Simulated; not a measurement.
# La4ZnCu: one candidate of a structure search, part 2 of 4

Aim: relax a trial structure of La4ZnCu and see where it ends.

DFT PBE, scalar-relativistic, plane waves, PAW. The steps go on from the part before.

**3. A loose first relaxation**

The input, input.yaml:

```yaml
crystal:
  lattice:
    - [0.0, 4.23232057, 4.23232057]
    - [4.23232057, 0.0, 4.23232057]
    - [4.23232057, 4.23232057, 0.0]
  atoms:
    - { symbol: La, position: [0.87526402, 0.37491199, 0.37491199] }
    - { symbol: La, position: [0.37491199, 0.37491199, 0.37491199] }
    - { symbol: La, position: [0.37491199, 0.87526402, 0.37491199] }
    - { symbol: La, position: [0.37491199, 0.37491199, 0.87526402] }
    - { symbol: Zn, position: [0.75, 0.75, 0.75] }
    - { symbol: Cu, position: [0.0, 0.0, 0.0] }
basis:
  ecutwfc: 420
kpoints:
  mp_grid: { grid: [4, 4, 4] }
hamiltonian:
  xc: pbe
scf:
  occupations: { method: gaussian, width: 0.1 }
  lower_state_search: "off"
output:
  forces: true
  stress: true
  eigenvalues: true
relax:
  adjacent_minimum: "off"
  f_tol: 0.04
  max_steps: 70
  cell: { stress_tol: 0.4 }
```

On the command line:

```sh
> dft run input.yaml --threads 1 --pin off --max-ram 2560MiB --backend cpu --events-out ev --progress --plain --runs-dir out
```

Log:

```text
Warning: RAYON_NUM_THREADS=1 ignored (pool sized by the plan → 1); use --threads N
Engine: dft, x86_64-unknown-linux-gnu
Pseudopotentials: kind: paw
Pseudopotential: La, paw, valence charge 11, recommended cutoff 420 eV (normal), La.paw
Pseudopotential: Zn, paw, valence charge 12, recommended cutoff 420 eV (normal), Zn.paw
Pseudopotential: Cu, paw, valence charge 19, recommended cutoff 420 eV (normal), Cu.paw
Functional definition: PBE
  parameter kappa = 0.804
  parameter beta = 0.06672455060314922
  exchange = pbe_x(kappa = kappa, mu = beta*pi^2/3)
  correlation = pbe_c(beta = beta)
Crystal: 6 atoms, lattice volume = 151.623 Å³
Basis set: ecut = 420 eV, 2975 PW (Γ), exchange–correlation on 90×90×90 points (8 copies of the dense FFT grid, shifted against one another)
Bands: 45, of which v1, the nominal top of the filled ones, is band 38 counted from 1 (37 counted from 0)
Symmetry: 24 space group operations
Space group: F-43m (ITA 216), of the structure as read, at distance tolerance 5.3e-5 Å
k-points: 8 of 64 (time reversal used)
Non-local potential: La, projectors of the file, l = 0: 3, l = 1: 2, l = 2: 2, l = 3: 3
Non-local potential: Zn, projectors of the file, l = 0: 2, l = 1: 2, l = 2: 3, l = 3: 1
Non-local potential: Cu, projectors of the file, l = 0: 3, l = 1: 2, l = 2: 3, l = 3: 1
PAW form: soft (Blöchl's): semilocal exchange-correlation on the pseudo side does not see the compensation charge
PAW one-centre angular grid: La, 590 points (default); XC on 64 Gauss nodes
PAW one-centre angular grid: Zn, 590 points (default); XC on 64 Gauss nodes
PAW one-centre angular grid: Cu, 590 points (default); XC on 64 Gauss nodes
Initial density: superposition of atomic densities (neutral atoms: chi_scale 0, normalization atom), corrected by the library's trained network
Initial wavefunctions: pseudopotential atomic-orbital guess
Functional: x = pbe(κ = 0.804, μ = 0.2195149727645171), c = pbe(β = 0.06672455060314922)
SCF iter   1: F=—  HF=-34940.505095 eV  |F-HF|=—  |Δ(HF+E_count)|=         —  Δρ=7.58e-3  dr2=2.69e-1  ethr=1.77e-3  ⟨swp⟩=6.6  Hψ=1736  notcnv=0
preconditioner: auto → Resta (q_TF=auto, 2.426 Å⁻¹)  ε∞=7.1  [insulator: Δε(μ)=0.109 eV  Ē_g=9.412 eV  σ=0.100 eV  W_gap=0.51  n_scr=26 (ndim 8)  ℏωp=23.2 eV  f_vac=0.000  D(μ)=4.92/eV (n_scr^D=26)  ε∞_Penn≈7.1]
SCF iter   2: F=—  HF=-34940.453084 eV  |F-HF|=—  |Δ(HF+E_count)|=   5.20e-2  Δρ=3.54e-3  dr2=4.38e-2  ethr=3.59e-4  ⟨swp⟩=2.9  Hψ=549  notcnv=0  defer=7
preconditioner: auto → Kerker (q_TF=auto, 2.426 Å⁻¹)  [metal: Δε(μ)=0.070 eV  Ē_g=9.448 eV  σ=0.100 eV  W_gap=0.35  n_scr=26 (ndim 8)  ℏωp=23.2 eV  f_vac=0.000  D(μ)=5.00/eV (n_scr^D=26)]
SCF iter   3: F=—  HF=-34940.443088 eV  |F-HF|=—  |Δ(HF+E_count)|=   1.00e-2  Δρ=1.00e-3  dr2=1.74e-3  ethr=5.84e-5  ⟨swp⟩=2.0  Hψ=639  notcnv=0  defer=7
SCF iter   4: F=—  HF=-34940.443025 eV  |F-HF|=—  |Δ(HF+E_count)|=   6.31e-5  Δρ=1.03e-3  dr2=1.11e-3  ethr=2.33e-6  ⟨swp⟩=2.0  Hψ=639  notcnv=0  defer=7
SCF iter   5: F=—  HF=-34940.442754 eV  |F-HF|=—  |Δ(HF+E_count)|=   2.71e-4  Δρ=1.64e-4  dr2=5.33e-5  ethr=1.48e-6  ⟨swp⟩=2.0  Hψ=505  notcnv=0  defer=7
SCF iter   6: F=—  HF=-34940.442828 eV  |F-HF|=—  |Δ(HF+E_count)|=   7.41e-5  Δρ=3.81e-5  dr2=2.24e-6  ethr=7.11e-8  ⟨swp⟩=2.1  Hψ=675  notcnv=0  defer=7
SCF iter   7: F=—  HF=-34940.442828 eV  |F-HF|=—  |Δ(HF+E_count)|=   5.71e-8  Δρ=1.79e-5  dr2=4.33e-7  ethr=2.99e-9  ⟨swp⟩=2.0  Hψ=664  notcnv=0  defer=7
SCF iter   8: F=—  HF=-34940.442828 eV  |F-HF|=—  |Δ(HF+E_count)|=   1.09e-7  Δρ=1.78e-5  dr2=2.67e-7  ethr=1.33e-10  ⟨swp⟩=14.5  Hψ=1941  notcnv=0
SCF iter   9: F=-34940.442828 eV  HF=-34940.442828 eV  |F-HF|=6.62e-10  |Δ(HF+E_count)|=   1.44e-7  Δρ=2.02e-6  dr2=5.22e-9  ethr=1.33e-10  ⟨swp⟩=3.9  Hψ=1513  notcnv=0
SCF 1 converged in 9 iterations: F = -34940.442828 eV  dr2 = 5.22e-9
relax step   1: F+E_penalty+E_count = -34940.44282807 eV  Δ(F+E_penalty+E_count) = +0.000e0 eV  max|allowed force component| = 2.855e-2 eV/Å  Δτ_max = 0.0000 Å  P = +9.690 GPa  Ω = 151.623 Å³  (9 SCF iters, dr2 threshold 1.00e-7 eV, accepted)
Crystal: 6 atoms, lattice volume = 174.897 Å³
Basis set: ecut = 420 eV, 3479 PW (Γ), exchange–correlation on 90×90×90 points (8 copies of the dense FFT grid, shifted against one another)
Initial density: handed on by an earlier stage of this run
Initial wavefunctions: those handed on with the density
SCF iter   1: F=—  HF=-34942.177673 eV  |F-HF|=—  |Δ(HF+E_count)|=         —  Δρ=3.85e-2  dr2=4.98e0  ethr=3.10e-3  ⟨swp⟩=12.8  Hψ=1947  notcnv=0
preconditioner: auto → Kerker (q_TF=auto, 2.369 Å⁻¹)  [metal: Δε(μ)=0.084 eV  Ē_g=9.863 eV  σ=0.100 eV  W_gap=0.43  n_scr=50 (ndim 8)  ℏωp=21.6 eV  f_vac=0.000  D(μ)=10.90/eV (n_scr^D=112)]
SCF iter   2: F=—  HF=-34941.677910 eV  |F-HF|=—  |Δ(HF+E_count)|=   5.00e-1  Δρ=3.85e-2  dr2=1.59e0  ethr=3.10e-3  ⟨swp⟩=3.4  Hψ=851  notcnv=0  defer=8
SCF iter   3: F=—  HF=-34941.366809 eV  |F-HF|=—  |Δ(HF+E_count)|=   3.11e-1  Δρ=1.01e-2  dr2=6.53e-1  ethr=2.11e-3  ⟨swp⟩=2.0  Hψ=758  notcnv=0  defer=8
SCF iter   4: F=—  HF=-34941.251120 eV  |F-HF|=—  |Δ(HF+E_count)|=   1.16e-1  Δρ=7.04e-3  dr2=7.24e-2  ethr=8.71e-4  ⟨swp⟩=2.9  Hψ=580  notcnv=0  defer=8
SCF iter   5: F=—  HF=-34941.243994 eV  |F-HF|=—  |Δ(HF+E_count)|=   7.13e-3  Δρ=5.20e-3  dr2=2.94e-2  ethr=9.66e-5  ⟨swp⟩=2.0  Hψ=623  notcnv=0  defer=8
SCF iter   6: F=—  HF=-34941.242438 eV  |F-HF|=—  |Δ(HF+E_count)|=   1.56e-3  Δρ=2.91e-3  dr2=1.24e-2  ethr=3.92e-5  ⟨swp⟩=2.0  Hψ=553  notcnv=0  defer=8
SCF iter   7: F=—  HF=-34941.241109 eV  |F-HF|=—  |Δ(HF+E_count)|=   1.33e-3  Δρ=1.11e-3  dr2=2.08e-3  ethr=1.65e-5  ⟨swp⟩=2.0  Hψ=439  notcnv=0  defer=8
SCF iter   8: F=—  HF=-34941.240937 eV  |F-HF|=—  |Δ(HF+E_count)|=   1.72e-4  Δρ=1.56e-4  dr2=2.82e-5  ethr=2.77e-6  ⟨swp⟩=2.0  Hψ=557  notcnv=0  defer=8
SCF iter   9: F=—  HF=-34941.240998 eV  |F-HF|=—  |Δ(HF+E_count)|=   6.08e-5  Δρ=4.54e-5  dr2=2.32e-6  ethr=3.76e-8  ⟨swp⟩=2.0  Hψ=613  notcnv=0  defer=8
SCF iter  10: F=-34941.240998 eV  HF=-34941.240998 eV  |F-HF|=4.77e-8  |Δ(HF+E_count)|=   4.70e-7  Δρ=8.97e-6  dr2=1.64e-7  ethr=8.00e-10  ⟨swp⟩=15.8  Hψ=2502  notcnv=0
SCF 2 converged in 10 iterations: F = -34941.240998 eV  dr2 = 1.64e-7
relax step   2: F+E_penalty+E_count = -34941.24099806 eV  Δ(F+E_penalty+E_count) = -7.982e-1 eV  max|allowed force component| = 1.646e-2 eV/Å  Δτ_max = 0.0042 Å  P = +2.169 GPa  Ω = 174.897 Å³  energy of the carried Pulay correction = -2.894e-3 eV  (10 SCF iters, dr2 threshold 6.00e-7 eV, accepted)
Crystal: 6 atoms, lattice volume = 183.000 Å³
Basis set: ecut = 420 eV, 3527 PW (Γ), exchange–correlation on 90×90×90 points (8 copies of the dense FFT grid, shifted against one another)
iter 1 solved again at ethr=7.27e-4 eV; its pass at ethr=3.10e-3 eV (dr2=5.45e-1 eV) is discarded
SCF iter   1: F=—  HF=-34941.395975 eV  |F-HF|=—  |Δ(HF+E_count)|=         —  Δρ=1.32e-2  dr2=5.51e-1  ethr=7.27e-4  ⟨swp⟩=1.4  Hψ=2179  notcnv=0
preconditioner: auto → Kerker (q_TF=auto, 2.351 Å⁻¹)  [metal: Δε(μ)=0.021 eV  Ē_g=9.419 eV  σ=0.100 eV  W_gap=0.12  n_scr=50 (ndim 8)  ℏωp=21.1 eV  f_vac=0.000  D(μ)=9.96/eV (n_scr^D=112)]
SCF iter   2: F=—  HF=-34941.366294 eV  |F-HF|=—  |Δ(HF+E_count)|=   2.97e-2  Δρ=1.57e-2  dr2=2.65e-1  ethr=7.27e-4  ⟨swp⟩=3.4  Hψ=705  notcnv=0
SCF iter   3: F=—  HF=-34941.318781 eV  |F-HF|=—  |Δ(HF+E_count)|=   4.75e-2  Δρ=2.62e-3  dr2=5.96e-2  ethr=3.53e-4  ⟨swp⟩=2.0  Hψ=745  notcnv=0  defer=1
SCF iter   4: F=—  HF=-34941.306808 eV  |F-HF|=—  |Δ(HF+E_count)|=   1.20e-2  Δρ=2.09e-3  dr2=6.15e-3  ethr=7.95e-5  ⟨swp⟩=2.0  Hψ=504  notcnv=0  defer=1
SCF iter   5: F=—  HF=-34941.306368 eV  |F-HF|=—  |Δ(HF+E_count)|=   4.40e-4  Δρ=1.18e-3  dr2=1.58e-3  ethr=8.20e-6  ⟨swp⟩=2.0  Hψ=601  notcnv=0  defer=1
SCF iter   6: F=—  HF=-34941.305985 eV  |F-HF|=—  |Δ(HF+E_count)|=   3.84e-4  Δρ=6.87e-4  dr2=5.64e-4  ethr=2.10e-6  ⟨swp⟩=2.0  Hψ=539  notcnv=0  defer=9
SCF iter   7: F=—  HF=-34941.306092 eV  |F-HF|=—  |Δ(HF+E_count)|=   1.07e-4  Δρ=2.22e-4  dr2=7.35e-5  ethr=7.52e-7  ⟨swp⟩=2.0  Hψ=499  notcnv=0  defer=9
SCF iter   8: F=—  HF=-34941.306097 eV  |F-HF|=—  |Δ(HF+E_count)|=   4.82e-6  Δρ=3.12e-5  dr2=1.13e-6  ethr=9.80e-8  ⟨swp⟩=2.0  Hψ=519  notcnv=0  defer=9
SCF iter   9: F=-34941.306097 eV  HF=-34941.306097 eV  |F-HF|=4.03e-8  |Δ(HF+E_count)|=   4.18e-8  Δρ=7.73e-6  dr2=1.02e-7  ethr=8.00e-10  ⟨swp⟩=13.8  Hψ=2446  notcnv=0
SCF 3 converged in 9 iterations: F = -34941.306097 eV  dr2 = 1.02e-7
relax step   3: F+E_penalty+E_count = -34941.30609689 eV  Δ(F+E_penalty+E_count) = -6.510e-2 eV  max|allowed force component| = 6.244e-3 eV/Å  Δτ_max = 0.0035 Å  P = +0.496 GPa  Ω = 183.000 Å³  energy of the carried Pulay correction = -3.807e-3 eV  (9 SCF iters, dr2 threshold 6.00e-7 eV, accepted)
Crystal: 6 atoms, lattice volume = 185.558 Å³
Basis set: ecut = 420 eV, 3695 PW (Γ), exchange–correlation on 90×90×90 points (8 copies of the dense FFT grid, shifted against one another)
iter 1 solved again at ethr=7.15e-5 eV; its pass at ethr=3.10e-3 eV (dr2=5.36e-2 eV) is discarded
SCF iter   1: F=—  HF=-34941.318375 eV  |F-HF|=—  |Δ(HF+E_count)|=         —  Δρ=4.24e-3  dr2=5.33e-2  ethr=7.15e-5  ⟨swp⟩=2.0  Hψ=1944  notcnv=0
preconditioner: auto → Kerker (q_TF=auto, 2.346 Å⁻¹)  [metal: Δε(μ)=0.017 eV  Ē_g=9.310 eV  σ=0.100 eV  W_gap=0.09  n_scr=50 (ndim 8)  ℏωp=20.9 eV  f_vac=0.000  D(μ)=8.77/eV (n_scr^D=64)]
SCF iter   2: F=—  HF=-34941.316672 eV  |F-HF|=—  |Δ(HF+E_count)|=   1.70e-3  Δρ=5.26e-3  dr2=3.02e-2  ethr=7.10e-5  ⟨swp⟩=2.0  Hψ=658  notcnv=0
SCF iter   3: F=—  HF=-34941.311233 eV  |F-HF|=—  |Δ(HF+E_count)|=   5.44e-3  Δρ=8.35e-4  dr2=4.97e-3  ethr=4.03e-5  ⟨swp⟩=2.0  Hψ=673  notcnv=0
SCF iter   4: F=—  HF=-34941.310092 eV  |F-HF|=—  |Δ(HF+E_count)|=   1.14e-3  Δρ=4.93e-4  dr2=3.84e-4  ethr=6.63e-6  ⟨swp⟩=2.0  Hψ=605  notcnv=0
SCF iter   5: F=—  HF=-34941.310124 eV  |F-HF|=—  |Δ(HF+E_count)|=   3.18e-5  Δρ=2.84e-4  dr2=8.69e-5  ethr=5.12e-7  ⟨swp⟩=2.0  Hψ=527  notcnv=0
SCF iter   6: F=—  HF=-34941.310089 eV  |F-HF|=—  |Δ(HF+E_count)|=   3.48e-5  Δρ=7.21e-5  dr2=7.61e-6  ethr=1.16e-7  ⟨swp⟩=2.0  Hψ=568  notcnv=0
SCF iter   7: F=—  HF=-34941.310091 eV  |F-HF|=—  |Δ(HF+E_count)|=   1.74e-6  Δρ=1.74e-5  dr2=1.06e-6  ethr=1.02e-8  ⟨swp⟩=2.0  Hψ=629  notcnv=0
SCF iter   8: F=-34941.310091 eV  HF=-34941.310091 eV  |F-HF|=1.35e-7  |Δ(HF+E_count)|=   8.96e-8  Δρ=7.17e-6  dr2=1.11e-7  ethr=8.00e-10  ⟨swp⟩=12.1  Hψ=2219  notcnv=0
SCF 4 converged in 8 iterations: F = -34941.310091 eV  dr2 = 1.11e-7
relax step   4: F+E_penalty+E_count = -34941.31009070 eV  Δ(F+E_penalty+E_count) = -3.994e-3 eV  max|allowed force component| = 2.140e-4 eV/Å  Δτ_max = 0.0014 Å  P = +0.040 GPa  Ω = 185.558 Å³  energy of the carried Pulay correction = -4.087e-3 eV  (8 SCF iters, dr2 threshold 6.00e-7 eV, accepted)
Initial wavefunctions: pseudopotential atomic-orbital guess (no wavefunctions were taken with the density)
iter 1 solved again at ethr=1.59e-5 eV; its pass at ethr=3.10e-3 eV (dr2=1.20e-2 eV) is discarded
SCF iter   1: F=—  HF=-34941.296237 eV  |F-HF|=—  |Δ(HF+E_count)|=         —  Δρ=1.26e-3  dr2=1.00e-4  ethr=1.59e-5  ⟨swp⟩=2.9  Hψ=2265  notcnv=0
eigensolver tolerance schedule: the retry pair's looser diagonalisation over-reported the residual by 118.04 of it (diagonalisation noise at 1.57 of the residual, at the tolerance the schedule requests for it); recorded, not acted on — ethr = c·dr2/N_el stays at c = 1.0e-1
preconditioner: auto → Kerker (q_TF=auto, 2.346 Å⁻¹)  [metal: Δε(μ)=0.076 eV  Ē_g=9.263 eV  σ=0.100 eV  W_gap=0.37  n_scr=50 (ndim 8)  ℏωp=20.9 eV  f_vac=0.000  D(μ)=8.20/eV (n_scr^D=64)]
SCF iter   2: F=—  HF=-34941.313073 eV  |F-HF|=—  |Δ(HF+E_count)|=   1.68e-2  Δρ=7.31e-4  dr2=1.54e-4  ethr=1.34e-7  ⟨swp⟩=2.4  Hψ=674  notcnv=0
SCF iter   3: F=—  HF=-34941.318007 eV  |F-HF|=—  |Δ(HF+E_count)|=   4.93e-3  Δρ=2.19e-4  dr2=5.69e-6  ethr=1.34e-7  ⟨swp⟩=2.0  Hψ=426  notcnv=0
SCF iter   4: F=—  HF=-34941.318710 eV  |F-HF|=—  |Δ(HF+E_count)|=   7.03e-4  Δρ=3.15e-5  dr2=3.26e-7  ethr=7.59e-9  ⟨swp⟩=2.0  Hψ=666  notcnv=0
SCF iter   5: F=—  HF=-34941.318720 eV  |F-HF|=—  |Δ(HF+E_count)|=   1.06e-5  Δρ=1.14e-5  dr2=1.51e-7  ethr=4.35e-10  ⟨swp⟩=2.1  Hψ=663  notcnv=0
SCF iter   6: F=—  HF=-34941.318721 eV  |F-HF|=—  |Δ(HF+E_count)|=   1.13e-6  Δρ=6.77e-6  dr2=7.43e-8  ethr=2.02e-10  ⟨swp⟩=2.0  Hψ=491  notcnv=0
SCF iter   7: F=—  HF=-34941.318721 eV  |F-HF|=—  |Δ(HF+E_count)|=   5.42e-8  Δρ=3.14e-6  dr2=1.63e-8  ethr=9.91e-11  ⟨swp⟩=2.0  Hψ=419  notcnv=0
SCF iter   8: F=-34941.318721 eV  HF=-34941.318721 eV  |F-HF|=2.82e-9  |Δ(HF+E_count)|=   7.18e-8  Δρ=8.88e-7  dr2=1.52e-9  ethr=5.12e-12  ⟨swp⟩=7.5  Hψ=1685  notcnv=0
SCF 5 converged in 8 iterations: F = -34941.318721 eV  dr2 = 1.52e-9
relax step   5: F+E_penalty+E_count = -34941.31872130 eV  Δ(F+E_penalty+E_count) = -8.631e-3 eV  max|allowed force component| = 1.313e-4 eV/Å  Δτ_max = 0.0000 Å  P = +0.146 GPa  Ω = 185.558 Å³  stress off target by 1.46e-1 GPa  SCF on the basis re-selected at this cell (its energy is not comparable with the rows above)  (8 SCF iters)
basis re-selected at this cell: Δ(F+E_penalty+E_count) = -8.631e-3 eV, ΔP = +0.105 GPa vs the last step (what re-selecting the basis moved, of the pressure what is left beyond the Pulay correction that the steps carried, after the strain that the cell walked since its last selection, with what the two solves' SCF thresholds leave and, on support functions, any second-order correction that the steps lacked; it is no measure of the basis error at this ecutwfc). This SCF's stress stands 1.46e-1 GPa from its target on what of the cell is left free (relax.cell.stress_tol is 4.00e-1 GPa) and its largest allowed force component is 1.31e-4 eV/Å (relax.f_tol is 4.00e-2 eV/Å): within both
SCF converged after 8 iterations
Free energy (F): -34941.318721 eV
Harris-Foulkes:  -34941.318721 eV  (|F-HF|=2.82e-9)
Internal energy: -34941.277520 eV  (E = F + TS)
E sigma→0 (E₀):  -34941.298121 eV
Entropy (-TS):   -0.041201 eV (-6.867 meV/atom)
Fermi energy:    10.292546 eV
--- Per-component energies (eV) ---
  E_band       = -623.330619
  E_kinetic    = 1212.533267
  E_local      = -9084.575299  (includes V_loc(G=0)·N_el)
  E_nonlocal   = 1391.053043
  E_hartree    = 3863.518574
  E_xc         = -783.442711
  E_vxc        = -757.054590  (∫ρ·V_xc dr)
  E_paw        = -25162.233533  (= ΣΔE_a)
  E_vpaw       = -1112.326245  (= ΣTr[D̂ρ^β])
  E_aug_tail   = -0.000042  (compensation charges beyond the density's cutoff)
  E_ewald      = -6378.130819
  E_smearing   = -0.041201  (= −TS)
  E_closure    = -0.000000  (closes the sum)
  Σ components = -34941.318721   (vs F -34941.318721, Δ=0.00e0)
--- Forces (eV/Å), atoms counted from 1 ---
  atom   1  La     0.00013132    -0.00013132    -0.00013132
  atom   2  La     0.00013132     0.00013132     0.00013132
  atom   3  La    -0.00013132     0.00013132    -0.00013132
  atom   4  La    -0.00013132    -0.00013132     0.00013132
  atom   5  Zn    -0.00000000     0.00000000     0.00000000
  atom   6  Cu     0.00000000     0.00000000     0.00000000
  max |Σ_I F_I| component: 3.53e-17 eV/Å
--- Stress (GPa, compression-positive) ---
        0.145543       0.000000      -0.000000
       -0.000000       0.145543       0.000000
       -0.000000       0.000000       0.145543
  P = ⅓ Tr σ = 0.1455 GPa (1.455 kbar)
--- Band table (eV; the first three rows and the last of 8) ---
  k-point 0: bands = ["-101.4409", "-58.8292", "-58.8292", "-58.8292", "-22.7169", "-22.0354", "-22.0354", "-22.0354", "-8.4725", "-7.0370", "-7.0370", "-7.0370", "-6.5268", "-6.5268", "-5.1531", "-5.1531", "-5.1531", "-4.6757", "-4.6757", "-4.6757", "3.7858", "3.7858", "3.7922", "3.7922", "3.7922", "5.6809", "7.7188", "8.3345", "8.3345", "8.3345", "8.3893", "8.3893", "8.5643", "8.5643", "8.5643", "9.4350", "9.7213", "9.7213", "9.7213", "10.2904", "10.2904", "11.6149", "11.8462", "11.8462", "11.8462"]
  k-point 1: bands = ["-101.4408", "-58.8292", "-58.8292", "-58.8292", "-22.6515", "-22.1145", "-22.0361", "-22.0361", "-8.2063", "-6.9340", "-6.9136", "-6.9136", "-6.4373", "-6.4373", "-5.3943", "-5.3943", "-5.2422", "-5.1523", "-4.7295", "-4.7295", "3.7824", "3.7824", "3.7887", "3.7932", "3.7932", "6.0711", "7.8009", "8.2523", "8.3317", "8.3317", "8.3774", "8.3774", "8.4709", "9.0422", "9.0422", "9.5917", "9.9605", "9.9605", "10.6278", "10.6278", "10.8532", "11.2284", "11.6375", "11.6375", "11.7432"]
  k-point 2: bands = ["-101.4408", "-58.8292", "-58.8292", "-58.8292", "-22.5582", "-22.2213", "-22.0368", "-22.0368", "-7.9106", "-6.8148", "-6.8148", "-6.3883", "-6.2668", "-6.0596", "-6.0596", "-5.9236", "-5.9236", "-5.1515", "-4.7568", "-4.7568", "3.7801", "3.7801", "3.7844", "3.7931", "3.7931", "6.6417", "7.4898", "8.3483", "8.3483", "8.3491", "8.3646", "8.3646", "8.6614", "9.2769", "9.8275", "9.8275", "10.1533", "10.1533", "10.6373", "10.6373", "11.1755", "11.7032", "11.7032", "11.8337", "12.0088"]
  k-point 7: bands = ["-101.4408", "-58.8292", "-58.8292", "-58.8292", "-22.3937", "-22.3928", "-22.0383", "-22.0383", "-7.2366", "-7.2347", "-6.6015", "-6.5986", "-6.1135", "-6.1112", "-6.0670", "-6.0669", "-5.4809", "-5.4808", "-5.0375", "-5.0372", "3.7754", "3.7808", "3.7877", "3.7899", "3.7913", "6.8750", "7.8951", "8.2683", "8.3565", "8.3592", "8.3767", "8.4420", "9.5383", "9.5660", "9.9338", "9.9853", "10.1411", "10.2799", "10.5863", "10.6811", "10.9211", "11.0411", "11.5229", "11.5316", "11.5442"]
--- Relaxed structure (4 steps of the walk, 4 accepted, 1 SCFs on fresh bases) ---
  F+E_penalty+E_count = -34941.31872130 eV   max|allowed force component| = 1.313e-4 eV/Å   (the final SCF, on the basis selected at the relaxed cell)
  cell:  # Å, volume = 185.5580 Å³
    - [5.146325753224546e-33, 4.527063472892697, 4.527063472892697]
    - [4.527063472892697, 4.1782050669743846e-33, 4.527063472892697]
    - [4.527063472892697, 4.527063472892697, 2.3948248554609272e-33]
  atoms:
    - { symbol: La, position: [0.8748440867749396, 0.37505197107502025, 0.3750519710750203] }
    - { symbol: La, position: [0.37505197107502025, 0.37505197107502025, 0.37505197107502025] }
    - { symbol: La, position: [0.37505197107502025, 0.8748440867749396, 0.3750519710750203] }
    - { symbol: La, position: [0.37505197107502025, 0.37505197107502025, 0.8748440867749396] }
    - { symbol: Zn, position: [0.7500000000000001, 0.7500000000000001, 0.7500000000000001] }
    - { symbol: Cu, position: [2.775984514954282e-17, 2.7717149810403853e-17, 2.772995841214555e-17] }
```

Run time: 30 s. Hardware: 1 thread of AMD EPYC 7B13 (Zen 3), shared host; peak memory 0.52 GiB.

Step by step:

```
step  energy from step 1 (eV/cell)  largest force component (eV/Å)  pressure (GPa)  volume (Å³)
   1                        0.0000                          0.0285            9.69       151.62
   2                       -0.7982                          0.0165            2.17       174.90
   3                       -0.8633                          0.0062            0.50       183.00
   4                       -0.8673                          0.0002            0.04       185.56
   5                       -0.8759                          0.0001            0.15       185.56
```

Step 1 is the start. Step 5 repeats the geometry before it on a plane-wave basis chosen anew for that cell, so its energy need not be comparable with the rows above.

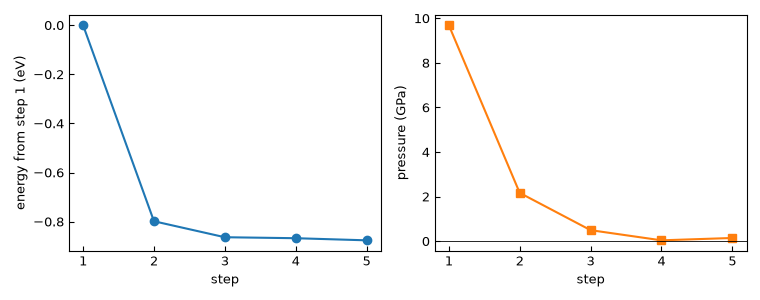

Energy and pressure along the relaxation.

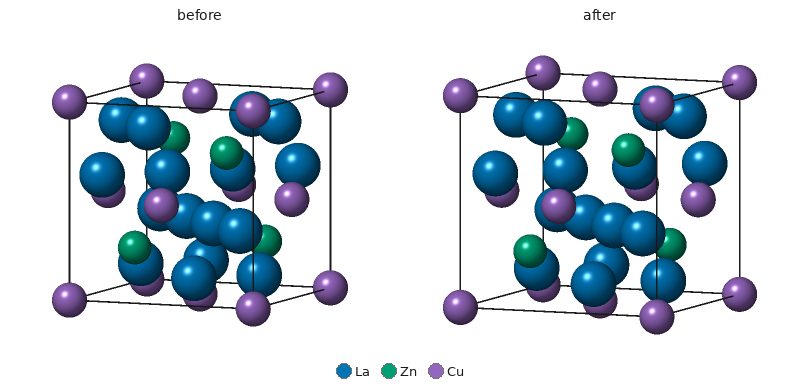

Before and after, at one scale.

Lengths and angles in the start's conventional setting:

|  | before | after | change |
| --- | --- | --- | --- |
| a (Å) | 8.465 | 9.054 | +7.0 % |
| b (Å) | 8.465 | 9.054 | +7.0 % |
| c (Å) | 8.465 | 9.054 | +7.0 % |
| volume (Å³/atom) | 25.27 | 30.93 | +22.4 % |
| shortest distance (Å) | 2.991 | 3.200 | +7.0 % |
| space group (0.01 Å) | F-43m | F-43m | same |

Forces and stress were held to the start's 24 operations: a distortion of lower symmetry was not tested.

[end of part 2 of 4]
